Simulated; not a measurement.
# K vacancy in K₂SO₄: how the atoms around it move

A K vacancy in K₂SO₄, a crystal with space group C2/c: charge state +1, in a supercell of 55 atoms. The atoms were relaxed with PBEsol.

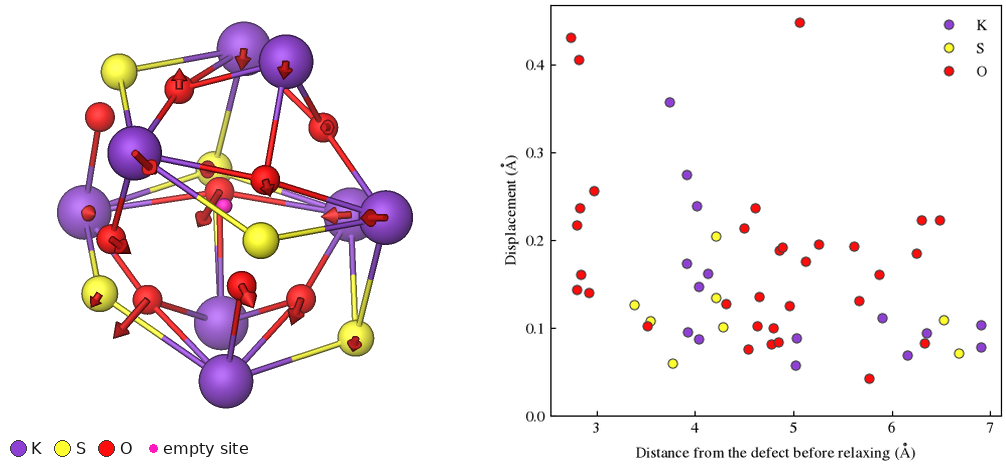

Left: the surroundings of the defect before relaxing, with arrows 3 times as long as the displacements. Right: how far each atom moves.

The nearest neighbours of the empty site are eight O. Some of them move toward it and others away: O from 2.74–2.97 Å to 2.66–3.23 Å. The largest displacement is 0.45 Å; beyond 4.9 Å, half the shortest distance between a defect and its periodic image, no atom moves by more than 0.45 Å.

Cost of the run (relaxation of atoms, PBEsol, K15S8O32, 55 atoms, charge +1, k-mesh 1×1×1, cutoff 420 eV): 3 min of wall time on 4 threads of Arm Neoverse V2, shared host.
